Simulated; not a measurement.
**Charge state +2 of F_N in AlN (F-43m)**

Wanted: the geometry of F_N at charge +2 in AlN (F-43m), and the states that it brings. We take a cell of 54 host atoms with 1 N taken out and 1 F put in.

Calculated with an electronic-structure code; plane-wave PAW DFT, r2SCAN and PBEsol; relaxation and single points of a defect supercell at fixed charge in a uniform background.

## Step 1: Set-up

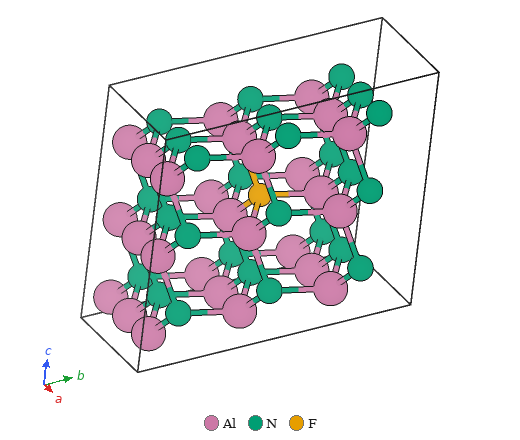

The starting structure, seen slightly off an axis (aluminium pink, nitrogen teal, fluorine orange).

The cell holds 54 atoms: 27 Al, 26 N and 1 F. Its edges and angles: a = 9.269 Å, b = 9.269 Å, c = 9.269 Å, α = 60.0°, β = 60.0°, γ = 60.0°. It derives from AlN (space group F-43m). Nearest the centre at fractional (0.417, 0.417, 0.417): F28 at 0.00 Å, Al29 at 1.89 Å, Al45 at 1.89 Å, Al33 at 1.89 Å, Al27 at 1.89 Å, N30 at 3.09 Å, N24 at 3.09 Å, N12 at 3.09 Å. The cell carries charge +2.

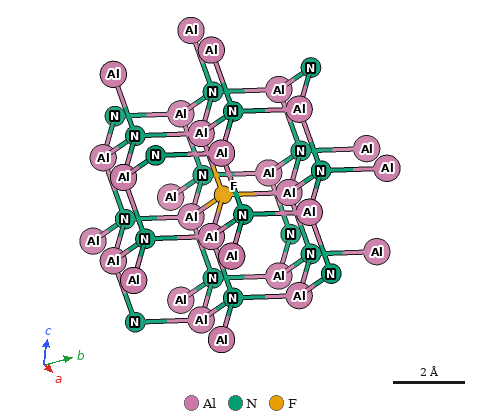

The atoms within 5 Å of the centre.

As a file:

```xyz
54
Lattice="0.0000 6.5542 6.5542 6.5542 0.0000 6.5542 6.5542 6.5542 0.0000" Properties=species:S:1:pos:R:3 pbc="T T T"
Al    0.0000    0.0000    0.0000
N     1.0924    1.0924    1.0924
Al    2.1847    2.1847    0.0000
N     3.2771    3.2771    1.0924
Al    4.3695    4.3695    0.0000
N     5.4618    5.4618    1.0924
Al    2.1847    0.0000    2.1847
N     3.2771    1.0924    3.2771
Al    4.3695    2.1847    2.1847
N     5.4618    3.2771    3.2771
Al    6.5542    4.3695    2.1847
N     7.6466    5.4618    3.2771
Al    4.3695    0.0000    4.3695
N     5.4618    1.0924    5.4618
Al    6.5542    2.1847    4.3695
N     7.6466    3.2771    5.4618
Al    8.7389    4.3695    4.3695
N     9.8313    5.4618    5.4618
Al    0.0000    2.1847    2.1847
N     1.0924    3.2771    3.2771
Al    2.1847    4.3695    2.1847
N     3.2771    5.4618    3.2771
Al    4.3695    6.5542    2.1847
N     5.4618    7.6466    3.2771
Al    2.1847    2.1847    4.3695
N     3.2771    3.2771    5.4618
Al    4.3695    4.3695    4.3695
F     5.4618    5.4618    5.4618
Al    6.5542    6.5542    4.3695
N     7.6466    7.6466    5.4618
Al    4.3695    2.1847    6.5542
N     5.4618    3.2771    7.6466
Al    6.5542    4.3695    6.5542
N     7.6466    5.4618    7.6466
Al    8.7389    6.5542    6.5542
N     9.8313    7.6466    7.6466
Al    0.0000    4.3695    4.3695
N     1.0924    5.4618    5.4618
Al    2.1847    6.5542    4.3695
N     3.2771    7.6466    5.4618
Al    4.3695    8.7389    4.3695
N     5.4618    9.8313    5.4618
Al    2.1847    4.3695    6.5542
N     3.2771    5.4618    7.6466
Al    4.3695    6.5542    6.5542
N     5.4618    7.6466    7.6466
Al    6.5542    8.7389    6.5542
N     7.6466    9.8313    7.6466
Al    4.3695    4.3695    8.7389
N     5.4618    5.4618    9.8313
Al    6.5542    6.5542    8.7389
N     7.6466    7.6466    9.8313
Al    8.7389    8.7389    8.7389
N     9.8313    9.8313    9.8313
```

Screening for the image-charge correction: ε∞ = 4.64, ε0 = 8.51, computed on the host (DFPT, PBEsol, on the r2SCAN cell), and a cell off the functional's own equilibrium shifts the ionic part.

The cell's shortest repeat is 9.3 Å.

## Step 2: Relaxing the atoms, r2SCAN

Each atom starts 0.05 Å or so off its site in a random direction: a symmetric start keeps its symmetry, and would miss off-centre moves and Jahn–Teller distortions. Forces are taken at one point at (¼, ¼, ¼). The cell holds 2 electrons fewer than the neutral one, with a uniform background that keeps it neutral on the whole.

qp2.relax/input.yaml reads:

```yaml
crystal:
  lattice:
    - [0.0, 6.55418986, 6.55418986]
    - [6.55418986, 0.0, 6.55418986]
    - [6.55418986, 6.55418986, 0.0]
  atoms:
    - { symbol: Al, position: [0.0, 0.0, 0.0] }
    - { symbol: "N", position: [0.08333333, 0.08333333, 0.08333333] }
    - { symbol: Al, position: [0.0, 0.0, 0.33333333] }
    - { symbol: "N", position: [0.08333333, 0.08333333, 0.41666667] }
    - { symbol: Al, position: [0.0, 0.0, 0.66666667] }
    - { symbol: "N", position: [0.08333333, 0.08333333, 0.75] }
    - { symbol: Al, position: [0.0, 0.33333333, 0.0] }
    - { symbol: "N", position: [0.08333333, 0.41666667, 0.08333333] }
    - { symbol: Al, position: [0.0, 0.33333333, 0.33333333] }
    - { symbol: "N", position: [0.08333333, 0.41666667, 0.41666667] }
    - { symbol: Al, position: [0.0, 0.33333333, 0.66666667] }
    - { symbol: "N", position: [0.08333333, 0.41666667, 0.75] }
    - { symbol: Al, position: [0.0, 0.66666667, 0.0] }
    - { symbol: "N", position: [0.08333333, 0.75, 0.08333333] }
    - { symbol: Al, position: [0.0, 0.66666667, 0.33333333] }
    - { symbol: "N", position: [0.08333333, 0.75, 0.41666667] }
    - { symbol: Al, position: [0.0, 0.66666667, 0.66666667] }
    - { symbol: "N", position: [0.08333333, 0.75, 0.75] }
    - { symbol: Al, position: [0.33333333, 0.0, 0.0] }
    - { symbol: "N", position: [0.41666667, 0.08333333, 0.08333333] }
    - { symbol: Al, position: [0.33333333, 0.0, 0.33333333] }
    - { symbol: "N", position: [0.41666667, 0.08333333, 0.41666667] }
    - { symbol: Al, position: [0.33333333, 0.0, 0.66666667] }
    - { symbol: "N", position: [0.41666667, 0.08333333, 0.75] }
    - { symbol: Al, position: [0.33333333, 0.33333333, 0.0] }
    - { symbol: "N", position: [0.41666667, 0.41666667, 0.08333333] }
    - { symbol: Al, position: [0.33333333, 0.33333333, 0.33333333] }
    - { symbol: F, position: [0.41666667, 0.41666667, 0.41666667] }
    - { symbol: Al, position: [0.33333333, 0.33333333, 0.66666667] }
    - { symbol: "N", position: [0.41666667, 0.41666667, 0.75] }
    - { symbol: Al, position: [0.33333333, 0.66666667, 0.0] }
    - { symbol: "N", position: [0.41666667, 0.75, 0.08333333] }
    - { symbol: Al, position: [0.33333333, 0.66666667, 0.33333333] }
    - { symbol: "N", position: [0.41666667, 0.75, 0.41666667] }
    - { symbol: Al, position: [0.33333333, 0.66666667, 0.66666667] }
    - { symbol: "N", position: [0.41666667, 0.75, 0.75] }
    - { symbol: Al, position: [0.66666667, 0.0, 0.0] }
    - { symbol: "N", position: [0.75, 0.08333333, 0.08333333] }
    - { symbol: Al, position: [0.66666667, 0.0, 0.33333333] }
    - { symbol: "N", position: [0.75, 0.08333333, 0.41666667] }
    - { symbol: Al, position: [0.66666667, 0.0, 0.66666667] }
    - { symbol: "N", position: [0.75, 0.08333333, 0.75] }
    - { symbol: Al, position: [0.66666667, 0.33333333, 0.0] }
    - { symbol: "N", position: [0.75, 0.41666667, 0.08333333] }
    - { symbol: Al, position: [0.66666667, 0.33333333, 0.33333333] }
    - { symbol: "N", position: [0.75, 0.41666667, 0.41666667] }
    - { symbol: Al, position: [0.66666667, 0.33333333, 0.66666667] }
    - { symbol: "N", position: [0.75, 0.41666667, 0.75] }
    - { symbol: Al, position: [0.66666667, 0.66666667, 0.0] }
    - { symbol: "N", position: [0.75, 0.75, 0.08333333] }
    - { symbol: Al, position: [0.66666667, 0.66666667, 0.33333333] }
    - { symbol: "N", position: [0.75, 0.75, 0.41666667] }
    - { symbol: Al, position: [0.66666667, 0.66666667, 0.66666667] }
    - { symbol: "N", position: [0.75, 0.75, 0.75] }
  host:
    repeats: [3, 3, 3]
    atoms:
      - { symbol: Al, position: [0.0, 0.0, 0.0] }
      - { symbol: "N", position: [0.25, 0.25, 0.25] }
total_charge: 2
basis:
  ecutwfc: 500
  xc_grid: 2
hamiltonian:
  xc: r2scan
  pseudopotentials: { kind: paw, paw: { folder: soft_1 } }
kpoints:
  mp_grid: { grid: [1, 1, 1], shift: [0.25, 0.25, 0.25] }
scf:
  occupations: { method: fixed }
  max_iter: 80
output:
  forces: true
  charged_corrections:
    epsilon: 4.64
    static_epsilon: 8.51
    defect_position: [0.416667, 0.416667, 0.416667]
relax:
  f_tol: 0.02
  max_steps: 80
  random_displacement: { amplitude: 0.05, seed: 3291 }
checkpoint:
  write: "../qp2.relax.run"
  compress: false
  write_wavefunctions: true
  write_every: 100000
```

Started as:

```console
dft run input.yaml --threads 4 --pin off --max-ram 7536MiB --backend cpu --events-out ev --progress --plain --runs-dir out
```

Numbers of over 12 decimals in the logs are rounded to 6 here.

Log:

```text
[... repeated set-up lines and file paths are left out, and long positions are rounded to six places ...]
Engine: dft, aarch64-unknown-linux-gnu
Pseudopotentials: kind: paw
Pseudopotential: Al, paw, valence charge 3, recommended cutoff 500 eV (meta_gga), soft_1/Al.paw
Pseudopotential: N, paw, valence charge 5, recommended cutoff 500 eV (meta_gga), soft_1/N.paw
Pseudopotential: F, paw, valence charge 7, recommended cutoff 500 eV (meta_gga), soft_1/F.paw
Functional definition: r2SCAN
  parameter k0 = 0.174
  parameter k1 = 0.065
  parameter a1 = 4.9479
  exchange = r2scan_x(k0 = k0, k1 = k1, a1 = a1)
  correlation = r2scan_c
Crystal: 54 atoms, lattice volume = 563.102 Å³
Basis set: ecut = 500 eV, 14331 PW (Γ), exchange–correlation on 144×144×144 points (8 copies of the dense FFT grid, shifted against one another)
Bands: 162, of which v1, the nominal top of the filled ones, is band 108 counted from 1 (107 counted from 0)
Symmetry: 1 space group operations
k-points: 1
Non-local potential: Al, projectors of the file, l = 0: 2, l = 1: 2, l = 2: 1
Non-local potential: N, projectors of the file, l = 0: 2, l = 1: 2, l = 2: 1
Non-local potential: F, projectors of the file, l = 0: 2, l = 1: 2, l = 2: 1
PAW form: soft (Blöchl's): semilocal exchange-correlation on the pseudo side does not see the compensation charge
PAW frozen core: Al, regenerated for the run's functional (the file was generated under x = pbe(κ = 0.804, μ = 0.219515), c = pbe(β = 0.066725))
PAW frozen core: N, regenerated for the run's functional (the file was generated under x = pbe(κ = 0.804, μ = 0.219515), c = pbe(β = 0.066725))
PAW frozen core: F, regenerated for the run's functional (the file was generated under x = pbe(κ = 0.804, μ = 0.219515), c = pbe(β = 0.066725))
PAW one-centre angular grid: Al, 302 points (default); XC on 160 Gauss nodes
PAW one-centre angular grid: N, 302 points (default); XC on 160 Gauss nodes
PAW one-centre angular grid: F, 302 points (default); XC on 160 Gauss nodes
Initial density: superposition of atomic densities (chi_scale 0.1, normalization cell, long waves kept (reshape's long-wave potential 0.45 eV rms))
Initial wavefunctions: pseudopotential atomic-orbital guess
Functional: x = r2scan, c = r2scan; τ floored in thin density (d = 2e-4 eV/Å³)
SCF iter   1: F=—  HF=-25555.229201 eV  |F-HF|=—  |Δ(HF+E_count)|=         —  Δρ=1.63e-1  dr2=2.05e2  dr2_τ=1.71e1  ethr=3.10e-3  ⟨swp⟩=5.0  Hψ=528  notcnv=0  defer=50
preconditioner: auto → Resta (q_TF=auto, 2.326 Å⁻¹)  ε∞=3.2  [insulator: Δε(μ)=3.757 eV  Ē_g=15.476 eV  n_scr=112 (ndim 8)  ℏωp=23.0 eV  f_vac=0.000  ε∞_Penn≈3.2]
SCF iter   2: F=—  HF=-25502.414087 eV  |F-HF|=—  |Δ(HF+E_count)|=    5.28e1  Δρ=5.94e-2  dr2=1.67e1  dr2_τ=4.24e0  ethr=3.10e-3  ⟨swp⟩=4.0  Hψ=452  notcnv=0  defer=50
SCF iter   3: F=—  HF=-25502.520564 eV  |F-HF|=—  |Δ(HF+E_count)|=   1.06e-1  Δρ=2.81e-2  dr2=4.10e0  dr2_τ=1.82e-1  ethr=3.10e-3  ⟨swp⟩=4.0  Hψ=289  notcnv=0  defer=50
SCF iter   4: F=—  HF=-25502.415312 eV  |F-HF|=—  |Δ(HF+E_count)|=   1.05e-1  Δρ=9.97e-3  dr2=3.65e-1  dr2_τ=4.27e-2  ethr=1.90e-3  ⟨swp⟩=4.0  Hψ=262  notcnv=0  defer=50
SCF iter   5: F=—  HF=-25502.373876 eV  |F-HF|=—  |Δ(HF+E_count)|=   4.14e-2  Δρ=2.00e-3  dr2=1.85e-2  dr2_τ=1.69e-3  ethr=1.69e-4  ⟨swp⟩=3.0  Hψ=223  notcnv=0  defer=52
SCF iter   6: F=—  HF=-25502.378976 eV  |F-HF|=—  |Δ(HF+E_count)|=   5.10e-3  Δρ=4.37e-4  dr2=1.07e-3  dr2_τ=1.07e-4  ethr=8.56e-6  ⟨swp⟩=4.0  Hψ=225  notcnv=0  defer=52
SCF iter   7: F=—  HF=-25502.378900 eV  |F-HF|=—  |Δ(HF+E_count)|=   7.68e-5  Δρ=2.18e-4  dr2=2.52e-4  dr2_τ=4.03e-5  ethr=4.94e-7  ⟨swp⟩=2.0  Hψ=272  notcnv=0  defer=52
SCF iter   8: F=-25502.378853 eV  HF=-25502.378856 eV  |F-HF|=3.17e-6  |Δ(HF+E_count)|=   4.32e-5  Δρ=3.88e-5  dr2=9.30e-6  dr2_τ=5.09e-7  ethr=4.63e-9  ⟨swp⟩=3.0  Hψ=583  notcnv=0
SCF 1 converged in 8 iterations: F = -25502.378853 eV  dr2 = 9.30e-6
  greatest PAW one-centre occupation: 0.934 electrons in one spin orbital (limit 2), on the F atom at site 27 (counted from 0), in its partial waves of l = 0
relax step   1: F+E_penalty+E_count = -25502.37885330 eV  Δ(F+E_penalty+E_count) = +0.000e0 eV  max|allowed force component| = 3.789e0 eV/Å  Δτ_max = 0.0000 Å  (8 SCF iters, dr2 threshold 1.00e-5 eV, accepted)
[... the SCF cycles and remarks between the steps are left out from here to the last step ...]
relax step   2: F+E_penalty+E_count = -25505.25536127 eV  Δ(F+E_penalty+E_count) = -2.877e0 eV  max|allowed force component| = 1.894e0 eV/Å  Δτ_max = 0.1337 Å  (6 SCF iters, dr2 threshold 1.00e-4 eV, accepted)
relax step   3: F+E_penalty+E_count = -25506.24427046 eV  Δ(F+E_penalty+E_count) = -9.889e-1 eV  max|allowed force component| = 1.464e-1 eV/Å  Δτ_max = 0.1391 Å  (6 SCF iters, dr2 threshold 1.00e-4 eV, accepted)
relax step   4: F+E_penalty+E_count = -25506.24874064 eV  Δ(F+E_penalty+E_count) = -4.470e-3 eV  max|allowed force component| = 2.188e-2 eV/Å  Δτ_max = 0.0080 Å  (5 SCF iters, dr2 threshold 1.34e-6 eV, accepted)
SCF iter   1: F=—  HF=-25506.249159 eV  |F-HF|=—  |Δ(HF+E_count)|=         —  Δρ=1.02e-4  dr2=6.86e-5  dr2_τ=1.67e-4  ethr=3.77e-7  ⟨swp⟩=4.0  Hψ=320  notcnv=0  defer=52
SCF iter   2: F=—  HF=-25506.248915 eV  |F-HF|=—  |Δ(HF+E_count)|=   2.44e-4  Δρ=5.25e-5  dr2=1.82e-5  dr2_τ=4.64e-7  ethr=3.18e-8  ⟨swp⟩=2.0  Hψ=278  notcnv=0  defer=50
SCF iter   3: F=—  HF=-25506.248911 eV  |F-HF|=—  |Δ(HF+E_count)|=   3.96e-6  Δρ=1.76e-5  dr2=1.45e-6  dr2_τ=2.93e-7  ethr=8.43e-9  ⟨swp⟩=2.0  Hψ=190  notcnv=0  defer=50
SCF iter   4: F=—  HF=-25506.248911 eV  |F-HF|=—  |Δ(HF+E_count)|=   1.15e-7  Δρ=4.74e-6  dr2=1.28e-7  dr2_τ=6.74e-9  ethr=6.69e-10  ⟨swp⟩=2.0  Hψ=212  notcnv=0  defer=50
SCF iter   5: F=-25506.248911 eV  HF=-25506.248911 eV  |F-HF|=3.72e-9  |Δ(HF+E_count)|=   2.88e-8  Δρ=1.37e-6  dr2=9.77e-9  dr2_τ=1.09e-9  ethr=4.63e-11  ⟨swp⟩=3.0  Hψ=382  notcnv=0
SCF 5 converged in 5 iterations: F = -25506.248911 eV  dr2 = 9.77e-9
relax step   5: F+E_penalty+E_count = -25506.24891121 eV  Δ(F+E_penalty+E_count) = -1.706e-4 eV  max|allowed force component| = 1.250e-2 eV/Å  Δτ_max = 0.0013 Å  (5 SCF iters, accepted)
NSCF: frozen V_eff on 1 k-points
the band table was solved once a step of the walk had ended and its energy, with any forces and stress, was formed, with the checks that follow a solve (964 applications of the Hamiltonian). They found nothing against the state; [...]
iter 1 solved again at ethr=4.49e-12 eV; its pass at ethr=3.10e-3 eV (dr2=9.70e-9 eV) is discarded
SCF iter   1: F=—  HF=-25506.248911 eV  |F-HF|=—  |Δ(HF+E_count)|=         —  Δρ=1.37e-6  dr2=9.75e-9  dr2_τ=1.09e-9  ethr=4.49e-12  ⟨swp⟩=1.0  Hψ=453  notcnv=0
SCF iter   2: F=-25506.248911 eV  HF=-25506.248911 eV  |F-HF|=3.09e-10  |Δ(HF+E_count)|=  6.48e-10  Δρ=5.38e-7  dr2=1.96e-9  dr2_τ=1.56e-10  ethr=4.49e-12  ⟨swp⟩=3.0  Hψ=277  notcnv=0
SCF 6 converged in 2 iterations: F = -25506.248911 eV  dr2 = 1.96e-9
NSCF: frozen V_eff on 1 k-points
the band table was solved once a step of the walk had ended and its energy, with any forces and stress, was formed, with the checks that follow a solve (637 applications of the Hamiltonian). They found nothing against the state; [...]
SCF converged after 2 iterations
Free energy (F): -25506.248911 eV
Harris-Foulkes:  -25506.248911 eV  (|F-HF|=3.09e-10)
Internal energy: -25506.248911 eV  (E = F + TS)
E sigma→0 (E₀):  -25506.248911 eV
Fermi energy:    6.746343 eV
--- Per-component energies (eV) ---
  E_band       = 262.747323
  E_kinetic    = 4308.464502
  E_local      = -6128.565483  (includes V_loc(G=0)·N_el)
  E_nonlocal   = 1224.468327
  E_hartree    = 2294.438330
  E_xc         = -2597.836370
  E_vxc        = -3183.781060  (∫ρ·V_xc dr)
  E_paw        = -16410.969426  (= ΣΔE_a)
  E_vpaw       = -718.396884  (= ΣTr[D̂ρ^β])
  E_aug_tail   = 0.000015  (compensation charges beyond the density's cutoff)
  E_vtau       = 171.681203  (kinetic-family band-sum trace: ∫τ·v_τ [+ j·A + Jᵃ·Aᵃ] dr)
  E_ewald      = -8193.825811
  E_core_change = -2.422995  (= ΣΔE_core)
  E_smearing   = -0.000000  (= −TS)
  E_closure    = 0.000000  (closes the sum)
  E_deformation_potential = 34.326783  (in the stress; not in F)
  Σ components = -25506.248911   (vs F -25506.248911, Δ=0.00e0)
--- Forces (eV/Å), atoms counted from 1 ---
  atom   1  Al    -0.00027557     0.00045319    -0.00160103
  atom   2  N     -0.00042065    -0.00281308     0.00124248
  [... 9 atoms left out ...]
  atom  12  N      0.00017560    -0.00256983     0.00376498
  [... 3 atoms left out ...]
  atom  16  N      0.00203519    -0.00169654    -0.00074927
  [... 10 atoms left out ...]
  atom  27  Al     0.00130530     0.00512231     0.00137877
  atom  28  F     -0.00032883    -0.01252467     0.00945210
  atom  29  Al     0.00322004     0.00402784    -0.00555413
  atom  30  N     -0.00184549     0.00028897     0.00350269
  [... 2 atoms left out ...]
  atom  33  Al    -0.00958419     0.00627422    -0.01068631
  atom  34  N      0.00390115     0.00370152     0.00255616
  [... 10 atoms left out ...]
  atom  45  Al    -0.00149337    -0.00554841     0.00228849
  atom  46  N      0.00162408     0.00199683     0.00235184
  [... 8 atoms left out ...]
  max |Σ_I F_I| component: 1.27e-2 eV/Å
--- Charged-cell corrections in eV (Makov–Payne, q = +2.000 e, ε = 8.510) ---
  F (periodic)     = -25506.248911  (uncorrected; the corrections below are reported, never added to it)
  E_corr1          = +1.183667  (monopole, q²α_M/2εL)
  F Makov-Payne    = -25505.065244  (F + E_corr1; no measured alignment; for a localised charge, not one spread in a band: unchecked)
  no potential alignment in this run, which stands beside a crystal: run the host's input off dft write-host-input, and read the two finished runs by dft place-levels (neither reads a slab, a wire or a sheet, whose cell leaves a vacuum)
--- Band table (eV) ---
  k-point 0: bands = ["-20.3245", "-8.8300", "-8.1403", "-7.8215", [... 154 left out ...] "17.8524", "17.8699", "18.4445", "18.6151"]
--- Relaxed structure (5 steps of the walk, 5 accepted, 0 SCFs on fresh bases) ---
  F+E_penalty+E_count = -25506.24891121 eV   max|allowed force component| = 1.250e-2 eV/Å
  atoms:
    - { symbol: Al, position: [-0.001190, -0.001012, -0.000259] }
    - { symbol: N, position: [0.082748, 0.082925, 0.083685] }
    [... 9 atoms left out ...]
    - { symbol: N, position: [0.083014, 0.416835, 0.748830] }
    [... 3 atoms left out ...]
    - { symbol: N, position: [0.082978, 0.748076, 0.417620] }
    [... 10 atoms left out ...]
    - { symbol: Al, position: [0.322420, 0.322608, 0.323407] }
    - { symbol: F, position: [0.416032, 0.415453, 0.417598] }
    - { symbol: Al, position: [0.322823, 0.322995, 0.696134] }
    - { symbol: N, position: [0.416665, 0.416868, 0.748857] }
    [... 2 atoms left out ...]
    - { symbol: Al, position: [0.322554, 0.696218, 0.323488] }
    - { symbol: N, position: [0.416687, 0.748157, 0.417608] }
    [... 10 atoms left out ...]
    - { symbol: Al, position: [0.695511, 0.322809, 0.323737] }
    - { symbol: N, position: [0.747917, 0.416837, 0.417644] }
    [... 8 atoms left out ...]
```

Elapsed: 38 s, on 4 threads of Arm Neoverse V2, shared host; peak memory 1.2 GiB; 2.4 min of CPU time.

Step by step:

```
step  energy less that of the first step (eV)  largest force component (eV/Å)
   1                                   0.0000                          3.7895
   2                                  -2.8765                          1.8943
   3                                  -3.8654                          0.1464
   4                                  -3.8699                          0.0219
   5                                  -3.8701                          0.0125
```

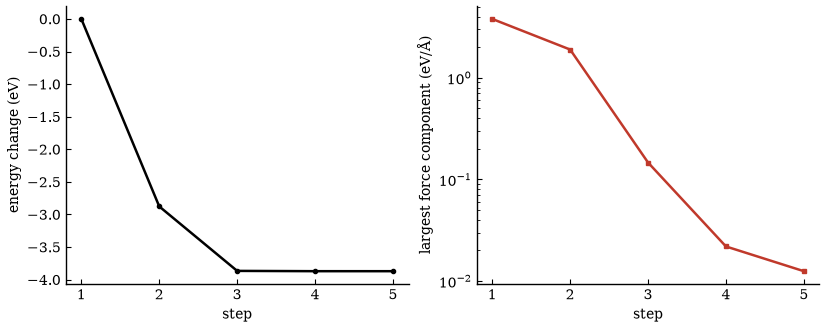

Energy and largest force along the relaxation.

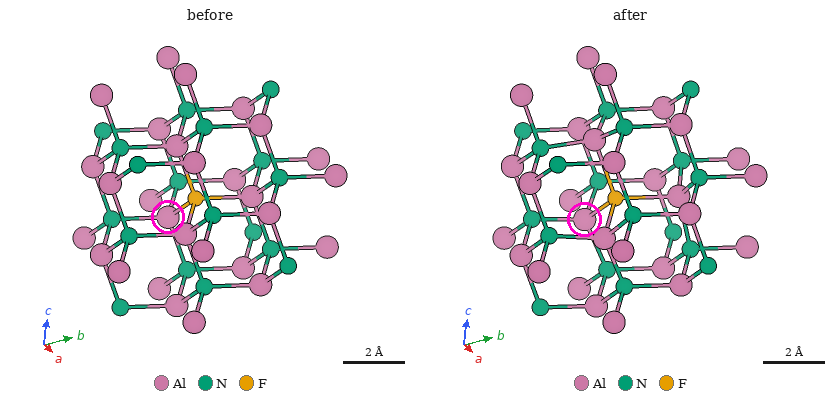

Before and after: the atoms that start within 5 Å of the centre. Al27, which moves most, is ringed if it is among them.

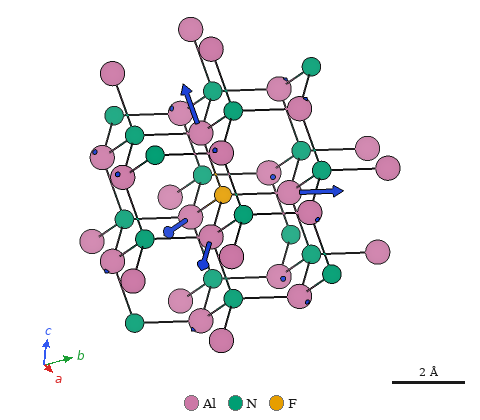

Displacements in the relaxation from the typed sites near the centre, exaggerated, the mean shift taken out; the longest in the cell stands for 0.23 Å.

The atoms that moved most (Å, from the sites as typed, ahead of the random displacement, the mean shift of all atoms taken out):

```
atom      dx      dy      dz  length
Al27  -0.133  -0.134  -0.134   0.231
Al33   0.131  -0.132   0.131   0.228
Al45  -0.130   0.129   0.128   0.224
Al29   0.127   0.127  -0.129   0.221
Al39  -0.021  -0.003   0.000   0.021
Al11  -0.002   0.000  -0.021   0.021
Al31   0.000  -0.021  -0.003   0.021
Al15  -0.003  -0.021   0.000   0.021
```

The largest force component ends at 0.0125 eV/Å, within the tolerance of 0.02 eV/Å. The energy fell by 3.87 eV, counted from the randomly displaced start.

Neighbours of F28 at the end:

```
atom  distance (Å)
Al29         2.108
Al45         2.115
Al27         2.124
Al33         2.125
 N24         3.075
 N22         3.077
 N40         3.078
 N12         3.078
 N30         3.080
 N10         3.081
 N46         3.083
 N26         3.083
 N44         3.084
 N16         3.085
 N34         3.087
 N32         3.088
```

[end of part 1 of 2]

[Logs are printed without paths, hosts, clocks, repeated set-up lines and the standing remarks that a program may print on its own settings, such as how far it seeks lower states.]

[Hosts, paths, dates, database ids (printed as entryN), source tags and the programs' standing remarks are cut or masked in the printed files.]

[A defect's name tells the site on which it was built; relaxed atoms can leave that site.]

[For some hosts the program warned that the k-mesh of the response run may be too coarse for force constants and the static dielectric constant; such warnings are not shown here.]
